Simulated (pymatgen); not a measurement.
# Powder pattern of ErVO₃

ErVO₃ in the orthorhombic space group Pnma; a = 5.645 Å, b = 7.498 Å and c = 5.210 Å (computed by DFT). The neutron powder pattern was calculated from the crystal structure from 5° to 50° for neutrons of 1.622 Å (kinematic theory, the nuclei alone scatter, B factors of 0.8 to 1.5 Å²). Lines under 0.5 % of the strongest are left out.

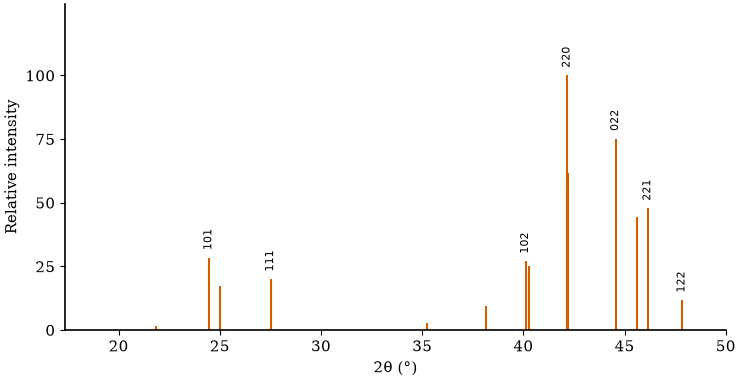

The strongest line is (220) at 2θ = 42.16°, which by Bragg's law belongs to a spacing of 2.255 Å. The next strongest, (022) at 44.56°, reaches 75 % of it. The first line, (011) at 21.85°, comes from the widest-spaced planes that reflect noticeably, 4.278 Å apart.

The nine strongest lines:

```
2θ (°)  d (Å)  hkl  planes  relative intensity
 24.46  3.829  101       4                  28
 40.11  2.365  102       4                  27
 40.27  2.356  211       8                  25
 42.14  2.256  112       8                  55
 42.16  2.255  220       4                 100
 42.19  2.253  031       4                  62
 44.56  2.139  022       4                  75
 45.60  2.093  131       8                  44
 46.15  2.069  221       8                  48
```

Cost of the run (pymatgen, neutron powder pattern, ErVO3): 3 s of wall time on 1 thread of Arm Neoverse N1, shared host.
